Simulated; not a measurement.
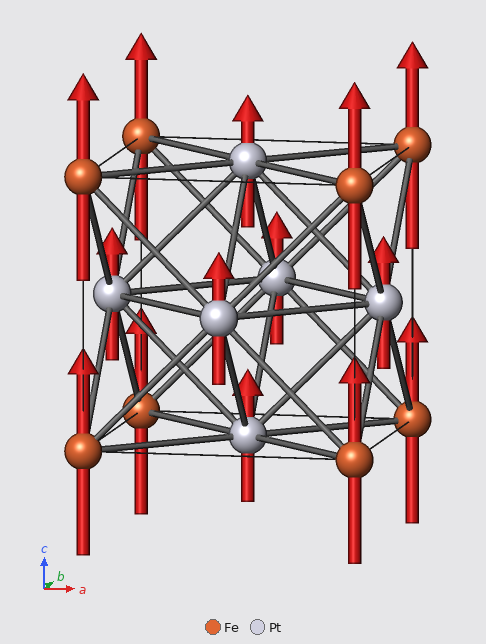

This ball-and-stick model is shown slightly off an axis. Thin lines show the simulation cell, with boundary atoms drawn in all their periodic places. Arrows are the site magnetic moments above 0.25 μB; longer means larger, and red and blue are up and down (without spin-orbit coupling the axis itself is arbitrary).

This is the state reached for FePt₃. Level of theory and settings: DFT PBEsol, scalar-relativistic, plane waves, PAW, E_cut = 420 eV, 10×10×10 k-mesh, Gaussian smearing of 0.05 eV, collinear spins.

Question: Classify the order and state the moments.

Answer: Ferromagnetic (within this cell). Site moments: 1 Fe +3.3 μB and 3 Pt +0.4 μB. The net spin moment of the whole cell is 4.3 μB.

The structure was taken from a structure as deposited in the Crystallography Open Database. Earlier steps of the study, as a rule a relaxation of our own, may have changed the cell and positions, so they can lie some per cent off the listed ones. It went into a calculation with the program.

At this level of theory the run's own cell isn't at rest (stretched, at -8 GPa), so its distances can differ from those at equilibrium, the more so the softer the solid, and its magnetic state may change on relaxation.

The PBEsol single point behind this (4 atoms in its input) took 7.3 s on 4 threads of Arm Neoverse V2, with a peak memory of 0.53 GiB. Launch command: `dft run input.yaml --threads 4 --pin off --max-ram 7168MiB --backend cpu --events-out ev --progress --plain --runs-dir out`. The host was shared, and the program was a development build.
